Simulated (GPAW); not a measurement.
**A GW chain in GPAW: CuI (P6_3mc)**

How does a plane-wave GW calculation on CuI (P6_3mc) run from the first input to the gap?

Calculated with GPAW 26.7.0; LDA and many-body steps on it, plane waves.

### Step 1. The structure

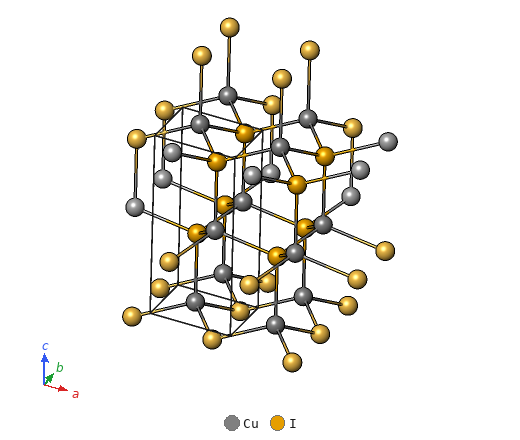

The cell as given, slightly off an axis (copper grey, iodine orange). 2×2×1 cells are drawn. Some periodic images of atoms are drawn too.

Coordinates:

```cif
data_structure
_symmetry_space_group_name_H-M 'P 1'
_symmetry_Int_Tables_number 1
_cell_length_a 4.3100
_cell_length_b 4.3100
_cell_length_c 7.0900
_cell_angle_alpha 90.000
_cell_angle_beta 90.000
_cell_angle_gamma 120.000
_cell_volume 114.06
loop_
_atom_site_label
_atom_site_type_symbol
_atom_site_fract_x
_atom_site_fract_y
_atom_site_fract_z
_atom_site_occupancy
Cu1 Cu 0.33333 0.66667 0.00000 1
Cu2 Cu 0.66667 0.33333 0.50000 1
I3 I 0.33333 0.66667 0.38500 1
I4 I 0.66667 0.33333 0.88500 1
```

The cell and positions come from the Crystallography Open Database and are kept as given unless a step says otherwise. This is not the form that CuI usually takes at ambient conditions. Spin-orbit coupling is left out unless a step names it.

### Step 2. Ground state

This step: GPAW 26.7.0; DFT, LDA, plane waves, PAW.

The ground-state density comes first.

The input, run.py:

```python
import json
import numpy as np
from gpaw.mpi import world
from ase import Atoms
from gpaw import GPAW, PW, FermiDirac

atoms = Atoms(['Cu', 'Cu', 'I', 'I'],
    cell=[[4.3100000000, 0.0000000000, 0.0000000000],
      [-2.1550000000, 3.7325694903, 0.0000000000],
      [0.0000000000, 0.0000000000, 7.0900000000]],
    scaled_positions=[[0.3333333333, 0.6666666667, 0.0000000000],
      [0.6666666667, 0.3333333333, 0.5000000000],
      [0.3333333333, 0.6666666667, 0.3850000000],
      [0.6666666667, 0.3333333333, 0.8850000000]],
    pbc=(True, True, True))
calc = GPAW(mode=PW(600),
    xc='LDA',
    kpts={'size': (6, 6, 4), 'gamma': True},
    occupations=FermiDirac(0.001),
    nbands=-8,
    convergence={'density': 1e-6, 'bands': -3},
    maxiter=100,
    txt='gs.txt')
atoms.calc = calc
res = {'energy': atoms.get_potential_energy()}
kpts = calc.get_ibz_k_points()
res['kpts'] = kpts
res['eigenvalues'] = [calc.get_eigenvalues(kpt=k) for k in range(len(kpts))]
res['n_electrons'] = calc.get_number_of_electrons()
calc.write('gs.gpw')

if world.rank == 0:
    with open('result.json', 'w') as f:
        json.dump(res, f, default=lambda x: x.tolist())
```

The run is started by

```sh
> mpirun -n 4 gpaw python run.py
```

Numbers of over 12 decimals in the logs are rounded to 6 here.

The log of the run:

```text
__  _  _
 | _ |_)|_||  |
 |__||  | ||/\| - 26.7.0

Input parameters:
  mode=PW(ecut=600.0),
  convergence={'density': 1e-06, 'bands': -3},
  kpts=MonkhorstPack(size=(6, 6, 4), gamma=True),
  maxiter=100,
  nbands=-8,
  occupations=Occupations(name='fermi-dirac', width=0.001, fixmagmom=False),
  xc=XC(name='LDA')
  [... matrices ...]
Diagonalizing LCAO Hamiltonian
Converting LCAO to pw mode

            I

        I   Cu

        Cu

Atoms  # Å, Bohr magnetons
|   | symbol |         x |        y |        z |    initial magnetic moments |
| 0 |     Cu | -0.000000 | 2.488380 | 0.000000 | ( 0.0000,  0.0000,  0.0000) |
| 1 |     Cu |  2.155000 | 1.244190 | 3.545000 | ( 0.0000,  0.0000,  0.0000) |
| 2 |      I | -0.000000 | 2.488380 | 2.729650 | ( 0.0000,  0.0000,  0.0000) |
| 3 |      I |  2.155000 | 1.244190 | 6.274650 | ( 0.0000,  0.0000,  0.0000) |

Unit cell  # Å
| periodic |         x |        y |        z |  lengths |     angles |
|      yes |  4.310000 | 0.000000 | 0.000000 | 4.310000 |  90.000000 |
|      yes | -2.155000 | 3.732569 | 0.000000 | 4.310000 |  90.000000 |
|      yes |  0.000000 | 0.000000 | 7.090000 | 7.090000 | 120.000000 |

Number of symmetries: 6
Symmetry operations  # r_c * U_cc + t_c -> r_c
|   | kind |            matrix            |
| 0 |  σ   |  1, 1, 0,  0,-1, 0,  0, 0, 1 |
| 1 |  E   |  1, 0, 0,  0, 1, 0,  0, 0, 1 |
| 2 |  C3  |  0, 1, 0, -1,-1, 0,  0, 0, 1 |
| 3 |  σ   |  0,-1, 0, -1, 0, 0,  0, 0, 1 |
| 4 |  σ   | -1, 0, 0,  1, 1, 0,  0, 0, 1 |
| 5 |  C3  | -1,-1, 0,  1, 0, 0,  0, 0, 1 |

BZ-sampling:
  Number of BZ points: 144
  Number of IBZ points: 24

  Monkhorst-Pack size: [6, 6, 4]
  Monkhorst-Pack shift: [0.083333, 0.083333, 0.125]

K-points  # in reciprocal-cell coordinates
|     |                                coordinates |     weight |
|   0 | (  0.00000000,   0.00000000,   0.00000000) | 0.00694444 |
|   1 | (  0.00000000,   0.00000000,   0.25000000) | 0.01388889 |
|   2 | (  0.00000000,   0.00000000,   0.50000000) | 0.00694444 |
|   3 | (  0.16666667,   0.00000000,  -0.25000000) | 0.04166667 |
|   4 | (  0.16666667,   0.00000000,   0.00000000) | 0.04166667 |
|   5 | (  0.16666667,   0.00000000,   0.25000000) | 0.04166667 |
|   6 | (  0.16666667,   0.00000000,   0.50000000) | 0.04166667 |
|   7 | (  0.33333333,  -0.16666667,   0.00000000) | 0.04166667 |
|   8 | (  0.33333333,  -0.16666667,   0.25000000) | 0.08333333 |
|   9 | (  0.33333333,  -0.16666667,   0.50000000) | 0.04166667 |
| ... |                                            |            |
|  23 | (  0.50000000,   0.50000000,   0.50000000) | 0.02083333 |

Plane wave coefficients: 3835
Cutoff: 600.0 eV

Spin-components: 1 (collinear spins)
Bands:           26
Projectors:      22
Spin-degeneracy: 2
Datatype:        complex128

  Storage: CPU
  Wave functions: 37_969_152 bytes (9_492_288 per core)
  Projectors: 35_048_448 bytes (8_762_112 per core)
  [... matrices ...]
Parallelization:
  kpt:    4
  domain: 1
  band:   1

Density:
  Valence electrons: 36.0
  Components: 1
  Grid points: [25 25 42]
  Charge: 0.0  # |e|

Potential:
  Grid points: [25 25 42]

species:
  Cu:
    name:    Copper
    Z:       29.0
    valence: 11
    core:    18
    charge:  0.0  # [|e|]
    compensation charges:
      type: gauss
      rc: 0.33  # [Å]
      lmax: 2
    cutoffs:
      filter: 2.06  # [Å]
      core: 2.43  # [Å]
    projectors
    | kind |    occ | energy [eV] | rcut [Å] |
    |   4s |  1.000 |      -4.857 |    1.164 |
    |   4p |  0.000 |      -0.783 |    1.164 |
    |   3d | 10.000 |      -5.324 |    1.058 |
    |    s |        |      22.354 |    1.164 |
    |    p |        |      26.429 |    1.164 |
    |    d |        |      21.887 |    1.058 |

    Using partial waves for Cu as LCAO basis

  I:
    name:    Iodine
    Z:       53.0
    valence: 7
    core:    46
    charge:  0.0  # [|e|]
    compensation charges:
      type: gauss
      rc: 0.37  # [Å]
      lmax: 2
    cutoffs:
      filter: 2.06  # [Å]
      core: 2.90  # [Å]
    projectors
    | kind |    occ | energy [eV] | rcut [Å] |
    |   5s |  2.000 |     -17.626 |    1.164 |
    |   5p |  5.000 |      -7.241 |    1.164 |
    |    s |        |       9.585 |    1.164 |
    |    p |        |      19.970 |    1.164 |
    |    d |        |       0.000 |    1.164 |

    Using partial waves for I as LCAO basis

Reference energy: -476669.164552  # eV

eigensolver:
  PPCG
  Converge bands: -3
  niter=2

density mixing:
  MSR1-Mixer
  Pratt-step length: 0.05
  Maximum mixing coefficient: 0.75
  Old densities: 10
  SVD Regularization: 0.005
  Good broyden scale: 1.0
  Trust region scale: 1.0
  Backstep threshold: 4.0
  History deletion threshold: 6.0
  Fourier metric: weight=20.0, sigma=0.015

occupation numbers:
  Fermi-Dirac:
    width: 0.0010  # eV

poisson solver:
  ecut: 4800.0  # eV

xc functional:
  name: None

Initialization done in: 0.872 s

convergence criteria:
- Maximum integral of absolute [dens]ity change: 1e-06 electrons / valence electron
- Maximum [total energy] change in last 3 cyles: 0.0005 eV / valence electron
- Maximum integral of absolute [eigenst]ate change: 4e-08 eV^2 / valence electron
maximum number of iterations: 100

SCF iterations
|iter     |     time |      energy | eigst |  dens |
|iter:   1|  |  -14.029473 | +0.95 |       |
|iter:   2|  |  -13.830193 | -1.40 | -1.28 |
|iter:   3|  |  -13.572911 | -1.21 | -1.36 |
|iter:   4|  |  -13.559327 | -3.19 | -1.73 |
|iter:   5|  |  -13.549007 | -2.92 | -1.91 |
|iter:   6|  |  -13.548919c| -4.55 | -3.02 |
|iter:   7|  |  -13.548910c| -6.00 | -3.36 |
|iter:   8|  |  -13.548910c| -6.88 | -3.89 |
|iter:   9|  |  -13.548910c| -7.58c| -4.81 |
|iter:  10|  |  -13.548910c| -7.83c| -5.16 |
|iter:  11|  |  -13.548910c| -8.49c| -5.90 |
|iter:  12|  |  -13.548910c| -8.51c| -6.14c|

Converged in 12 steps
SCF loop duration: 7.854 s (0.655 s/step)
Energy contributions relative to reference atoms: (reference = -476669.164552)
  [... matrices ...]
Energy contributions:
  Kinetic:          -5.580740
  Coulomb:           3.050663
  Zero:             -0.050280
  External:          0.000000
  Xc:              -10.968553
  Entropy:          -0.000000
  Spinorbit:         0.000000
  ----------------------------
  Free energy:     -13.548910
  Extrapolated:    -13.548910

dipole moment: (0.000018, 0.000032, -7.772482)  # |e|*Ang

Fermi level: 4.761
Eigenvalues  # (at kpt = [0.000, 0.000, 0.000])
| band index |      eig [eV] | occ [0-2] |
|          0 |       -10.087 |     2.000 |
|        ... |               |           |
|         10 |         2.086 |     2.000 |
|         11 |         2.086 |     2.000 |
|         12 |         2.147 |     2.000 |
|         13 |         3.253 |     2.000 |
|         14 |         3.253 |     2.000 |
|         15 |         3.696 |     2.000 |
|         16 |         3.858 |     2.000 |
|         17 |         3.858 |     2.000 |
|         18 |         4.797 |     0.000 |
|         19 |         5.655 |     0.000 |
|         20 |         8.725 |     0.000 |
|         21 |         8.725 |     0.000 |
|         22 |         8.873 |     0.000 |
|         23 |         9.808 |     0.000 |
|         24 |         9.808 |     0.000 |
|         25 |        11.370 |     0.000 |

Gap: 0.939 eV
Transition (v -> c):
  (s=0, k=0, n=17, [0.00, 0.00, 0.00]) -> (s=0, k=0, n=18, [0.00, 0.00, 0.00])
No difference between direct/indirect transitions
# Writing to gs.gpw (mode='')
  [... matrices ...]
```

It took 10 s on 4 MPI ranks of Arm Neoverse V2, shared host; peak memory 0.81 GiB; 40 s of CPU time.

Numbers from this step:

```
total energy               : -13.55 eV
gap                        : 0.9390 eV
k of the valence top       : 0, 0, 0
k of the conduction bottom : 0, 0, 0
least direct gap           : 0.9390 eV
```

The gap is direct, at Γ.

### Step 3. Empty states on the mesh, 3×3×2 mesh, 195 bands

The sums over transitions need many empty states on a uniform mesh; this step solves for them.

The input, run.py:

```python
import json
import numpy as np
from gpaw.mpi import world
from gpaw import GPAW

calc = GPAW('gs.gpw').fixed_density(kpts={'size': (3, 3, 2), 'gamma': True},
    nbands=227,
    convergence={'bands': 195},
    txt='nscf.txt')
calc.write('full.gpw', mode='all')
res = {}
kpts = calc.get_ibz_k_points()
res['kpts'] = kpts
res['eigenvalues'] = [calc.get_eigenvalues(kpt=k) for k in range(len(kpts))]
res['n_electrons'] = calc.get_number_of_electrons()

if world.rank == 0:
    with open('result.json', 'w') as f:
        json.dump(res, f, default=lambda x: x.tolist())
```

The run is started by

```sh
> mpirun -n 4 gpaw python run.py
```

The log of the run:

```text
Diagonalizing LCAO Hamiltonian
Converting LCAO to pw mode
convergence criteria:
- Maximum integral of absolute [eigenst]ate change: 4e-08 eV^2 / valence electron
maximum number of iterations: 100

SCF iterations
|iter     |     time |      energy | eigst |  dens |
|iter:   1|  |             | +4.45 |       |
|iter:   2|  |             | +3.18 |       |
|iter:   3|  |             | +2.10 |       |
[...]
|iter:  15|  |             | -7.05 |       |
|iter:  16|  |             | -7.39 |       |
|iter:  17|  |             | -7.67c|       |
SCF steps: 17
  __  _  _
 | _ |_)|_||  |
 |__||  | ||/\| - 26.7.0

Input parameters:
  mode=PW(ecut=600.0),
  convergence={'bands': 195},
  gpts=array([25, 25, 42]),
  kpts=MonkhorstPack(size=(3, 3, 2), gamma=True),
  maxiter=100,
  nbands=227,
  occupations=Occupations(name='fermi-dirac', width=0.001, fixmagmom=False),
  parallel={},
  xc=XC(name='LDA')
# Writing to full.gpw (mode='all')
  [... matrices ...]

timing:  # [seconds]
  Total: 0.065  # ━━━━━━━━━━━━━━━━━━━━━━━━━━━━━━━━━━━━━━━━━━━━━━━━━━━━━━━━━━━
```

Elapsed: 48 s, on 4 MPI ranks; peak memory 0.88 GiB.

Numbers from this step:

| Item | Value |
| --- | --- |
| gap | 0.9390 eV |
| k of the valence top | 0, 0, 0 |
| k of the conduction bottom | 0, 0, 0 |
| least direct gap | 0.9390 eV |
| k points computed | 6 |
| lowest point of the top converged band, above the valence top | 70.4127 eV |

On this mesh the gap is 0.939 eV.

### Step 4. Screening and self-energy, 3×3×2 mesh, 86 bands, screening to 48 eV

G0W0 replaces the xc potential by the self-energy, built once from these orbitals. Only a window of levels is corrected, while the sums run over the empty bands that the input names.

This step: G0W0 on LDA, plane waves, PAW.

The input, run.py:

```python
import json
import numpy as np
from gpaw.mpi import world
from gpaw.response.g0w0 import G0W0

gw = G0W0('full.gpw',
    filename='gw',
    kpts=[0],
    bands=(16, 20),
    ecut=48,
    nbands=86,
    integrate_gamma='WS',
    ppa=True)
gw.calculate()
res = {mode: {k: v for k, v in r.items() if k != 'sigma_eskwn'}
       for mode, r in gw.all_results.items()}

if world.rank == 0:
    with open('result.json', 'w') as f:
        json.dump(res, f, default=lambda x: x.tolist())
```

The run is started by

```sh
> mpirun -n 4 gpaw python run.py
```

The log of the run:

```text
Using integrator: PointIntegrator
FrequencyGridDescriptor(from 0.000+0.000j to 0.000+27.211j eV, 2 points)
Nonperiodic BCs:  [False False False]
Using integrator: PointIntegrator
FrequencyGridDescriptor(from 0.000+0.000j to 0.000+27.211j eV, 2 points)
Nonperiodic BCs:  [False False False]
  ___  _ _ _
 |   || | | |
 | | || | | |
 |__ ||_____|
 |___|

BZ k-points: Symmetries present (total): 6

  [... matrices ...]
18 k-points: 3 x 3 x 2 Monkhorst-Pack grid + [0.000000,0.000000,1/4]
6 k-points in the irreducible part of the Brillouin zone
       k-points in crystal coordinates                weights
   0:     0.00000000    0.00000000    0.00000000          1/18
   1:     0.00000000    0.00000000    0.50000000          1/18
   2:     0.33333333    0.00000000    0.00000000          6/18
   3:     0.33333333    0.00000000    0.50000000          6/18
   4:     0.33333333    0.33333333    0.00000000          2/18
   5:     0.33333333    0.33333333    0.50000000          2/18

Distributing spins, k-points and bands (1 x 1 x 4) over 4 processes
Number of blocks: 1

Quasi particle states:
k-points (IBZ indices): [0]
Band range: (16, 20)
  [... matrices ...]
Computational parameters:
Plane wave cut-off: 48 eV
Number of bands: 86
Coulomb cutoff: None
Broadening: 0.1 eV

fxc modes: GW
Kernel: RPA
Using Godby-Needs plasmon-pole approximation:
  Fitting energy: i*E0, E0 = 1.000 Hartree
Summing all q:

Calculating screened Coulomb potential
No Coulomb truncation
FrequencyGridDescriptor(from 0.000+0.000j to 0.000+27.211j eV, 2 points)
Removing empty qpoint cache files...

Calculating chi0 body with:
    Ground state adapter containing:
    Number of spins: 1
    Number of kpoints: 18
    Number of irreducible kpoints: 6
    Number of completely occupied states: 18
    Number of partially occupied states: 18
    Occupied states memory: 7.209778 M / cpu

    Linear response parametrization:
    q_c: [0.0, 0.0, 0.0]
    Number of frequency points: 2
    Planewave cutoff: 48.0
    Number of bands: 86
    Number of planewaves: 99
    Broadening (eta): 1e-06
    comm.size: 4
    kncomm.size: 4
    blockcomm.size: 1

    Memory estimate of potentially large arrays:
        chi0_wGG: 0.299103 M / cpu
Integrating chi0 body.

Symmetries of q_c:
    Direct symmetries (Uq -> q): 6
    Indirect symmetries (TUq -> q): 6
In total 12 allowed symmetries.

  [... matrices ...]
6 groups of equivalent kpoints. 66.666667% reduction.

Integral kind: response function
Integrating chi0 head and wings.

Symmetries of q_c:
    Direct symmetries (Uq -> q): 6
    Indirect symmetries (TUq -> q): 6
In total 12 allowed symmetries.

  [... matrices ...]
6 groups of equivalent kpoints. 66.666667% reduction.

Integral kind: response function wings

Calculating chi0 body with:
    Ground state adapter containing:
    Number of spins: 1
    Number of kpoints: 18
    Number of irreducible kpoints: 6
    Number of completely occupied states: 18
    Number of partially occupied states: 18
    Occupied states memory: 7.209778 M / cpu

[... the further q-points ...]

Results:
f:      Occupation numbers
eps:     KS-eigenvalues [eV]
vxc:     KS vxc [eV]
exx:     Exact exchange [eV]
sigma:   Self-energies [eV]
dsigma:  Self-energy derivatives
Z:       Renormalization factors
qp:      QP-energies [eV]

k-point 0 (0): (0.000, 0.000, 0.000)                GW
band       f     eps     vxc     exx   sigma  dsigma       Z      qp
                                                                   GW
  16   1.000   3.858 -30.112 -35.956   5.052  -0.332   0.751   3.263
  17   1.000   3.858 -30.112 -35.956   5.052  -0.332   0.751   3.263
  18   0.000   4.797 -13.149  -8.337  -3.442  -0.239   0.807   5.903
  19   0.000   5.655 -13.567  -8.827  -3.435  -0.248   0.801   6.700
```

Run time: 12 s. Hardware: 4 MPI ranks; peak memory 1.2 GiB; 47 s of CPU time.

This step gave:

| Property | Result |
| --- | --- |
| G0W0 gap on the points computed | 2.640 eV |
| least direct G0W0 gap on the computed points | 2.640 eV |
| Z at the valence top | 0.7510 |
| Z at the conduction bottom | 0.8072 |
| starting gap on the mesh | 0.9390 eV |
| k of the valence top | 0, 0, 0 |
| k of the conduction bottom | 0, 0, 0 |

The gap on the mesh goes from 0.94 eV to 2.64 eV, a correction of +1.70 eV.

Limits: finite bands, cutoff and mesh; d shell near the gap, gap tends to lie low; no spin-orbit coupling; coarse k mesh. v1 is the top filled band, c1 the lowest empty one. The levels before and after the correction (eV, zero at the valence-band top of each column):

```csv
,conduction bottom,valence top
Kohn-Sham,0.94,0.00
G0W0,2.64,0.00
```

```csv
,level,energy (eV)
Kohn-Sham,Γ v2-v1,0.000
Kohn-Sham,Γ c1,0.939
Kohn-Sham,Γ c2,1.797
G0W0,Γ v2-v1,0.000
G0W0,Γ c1,2.640
G0W0,Γ c2,3.437
```

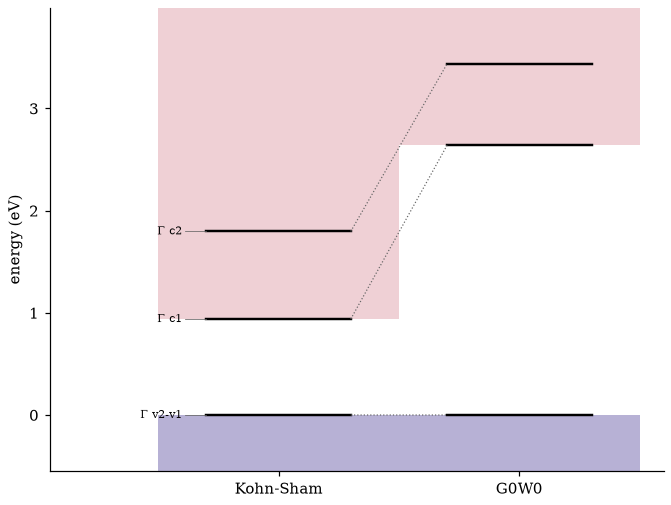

Levels before and after the correction. Shaded: valence and conduction bands.

### Step 5. Where the time went

Times are wall times on 4 MPI ranks of Arm Neoverse V2, shared host, good to a factor of about two.

```csv
step,time,share,memory (GiB)
ground state,10 s,15 %,0.81
empty states on the mesh,48 s,68 %,0.88
screening and self-energy,12 s,17 %,1.2
```

### Step 6. Outcome

```yaml
lda_gap: 0.94 eV, direct
g0w0_gap_on_the_mesh: 2.64 eV
gw_settings: 3×3×2 mesh, 86 bands, screening to 48 eV, Godby-Needs plasmon pole
known_limits: not at the basis limit; d shell near the gap, gap tends to lie low; no spin-orbit coupling; coarse k mesh
```

In words: G0W0 moves the gap on the mesh from 0.94 eV to 2.64 eV (+1.70 eV), with Z of 0.75 and 0.81 at the edges. Only 1 of the mesh's irreducible points was corrected, so a valley elsewhere could overtake. The dearest step here is «empty states on the mesh». Bands and cutoff are finite, so the gap is not at the basis limit. The miss can reach some tenths of an eV and take either sign; the mesh is an error of its own. These stock PAW sets were not made for GW; the filled d or f shell of I lies in the frozen core, which bears on start and correction. In the G0W0 run levels were corrected at 1 k point alone, so a gap called «on the mesh» is the least over those, and an edge elsewhere would be missed. The 3×3×2 mesh is coarse for this cell, which bears on the long-range parts of exchange and screening. A d shell, filled or nearly so, lies near the gap. One-shot GW converges very slowly in bands there, not always from below, and on a semilocal start the gap tends to come out low; starts rich in exact exchange can overshoot instead. The many-body steps are scalar-relativistic: spin-orbit coupling is not in them.

[Paths, hosts, dates, memory and timing lines, banners, echoed tables and standing remarks are left out of the program output.]

[Logs are printed without paths, hosts, clocks, repeated set-up lines and the standing remarks that a program may print on its own settings, such as how far it seeks lower states.]

[Runs of the session that timed out or met a known fault of the program may be left out.]

[Hosts, paths, dates, database ids (printed as entryN), source tags and the programs' standing remarks are cut or masked in the printed files.]
